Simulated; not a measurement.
# CH4AlSi: single-point calculation

- system: CH4AlSi, multiplicity 2
- method: UKS B3LYP-D4/def2-TZVPP

The geometry comes from this level: PBE0-D4/def2-TZVP.

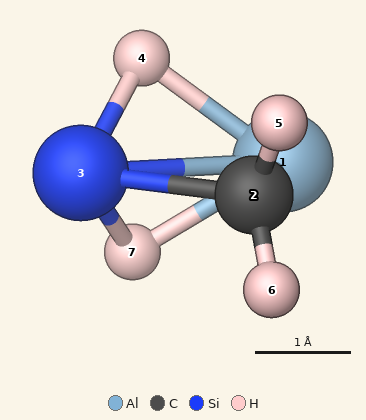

Fig. 1: The structure (ball-and-stick view, seen at a tilt; atoms are numbered from 1 in the order of the input). Sticks mark near contacts. Bond lengths as drawn: Al–C 1.93 Å, Al–H 1.85 Å, Al–Si 2.41 Å, C–H 1.09 Å, C–Si 1.99 Å and H–Si 1.65 Å.

Input file:
```yaml
crystal:
  periodic: [false, false, false]
  atoms:
    - {symbol: Al, position_ang: [-0.509547, 0.359903, -0.772053]}
    - {symbol: C, position_ang: [0.742055, 0.335560, 0.692345]}
    - {symbol: Si, position_ang: [0.640817, -1.560468, 0.109946]}
    - {symbol: H, position_ang: [-0.976699, -1.306131, -0.104585]}
    - {symbol: H, position_ang: [0.381406, 0.498411, 1.707004]}
    - {symbol: H, position_ang: [1.728175, 0.778668, 0.560645]}
    - {symbol: H, position_ang: [0.586629, -0.980865, -1.435447]}
basis:
  gaussian: {orbitals: def2-TZVPP}
magnetization: {spin_polarized: true, initial_magnetization: 1}
hamiltonian: {xc: {name: B3LYP}, dispersion: d4}
```

Command:
```bash
dft run in.yaml --threads 2 --pin off --events-out ev --progress --plain --max-ram 4352MiB
```

Log:
```
Functional definition: B3LYP
  name "B3LYP"
  cite "Stephens, Devlin, Chabalowski & Frisch, J. Phys. Chem. 98, 11623 (1994) doi:10.1021/j100096a001"
  cite "Becke, Phys. Rev. A 38, 3098 (1988) doi:10.1103/PhysRevA.38.3098"
  cite "Lee, Yang & Parr, Phys. Rev. B 37, 785 (1988) doi:10.1103/PhysRevB.37.785"
  cite "Vosko, Wilk & Nusair, Can. J. Phys. 58, 1200 (1980) doi:10.1139/p80-159"
  parameter a0 = 0.2
  parameter ax = 0.72
  parameter ac = 0.81
  exchange = (1 - a0 - ax)*slater_x + ax*b88_x + a0*exact_x
  correlation = (1 - ac)*vwn_rpa_c + ac*lyp_c
1000 factors; their error is unknown
mean field evaluation 1: about -15565.1870 eV, gradient 4.7e1 eV
mean field evaluation 2: about -15534.5719 eV, gradient 7.5e1 eV
mean field evaluation 4: about -15576.2166 eV, gradient 5.7e0 eV
mean field evaluation 8: about -15576.4489 eV, gradient 1.9e-1 eV
mean field evaluation 16: about -15576.4661 eV, gradient 4.2e-3 eV
mean field -15576.46613763 eV, -572.4245724500 hartree, gradient 5.3e-5 eV, S^2 0.754770; 2 other end points of the search recorded, 0 dependent functions left out
reference -15576.46637630 eV, -572.4245812209 hartree; 19, 18 occupied and 152, 153 virtual orbitals, 1000 factors
Total energy: -15576.70373060 eV, -572.4333038305 hartree
```

Results in brief:

```csv
quantity,value
outcome,converged
total energy,−15576.7037 eV
mean-field energy,−15576.4664 eV
dispersion energy,−0.2374 eV
⟨S²⟩,0.755
SCF solution under orbital rotations,stable
hardware,"2 threads of Intel Xeon @ 2.50GHz, 11 GiB of memory available, shared host"
wall time,9.5 s (CPU time 18 s)
peak memory,0.43 GiB
```
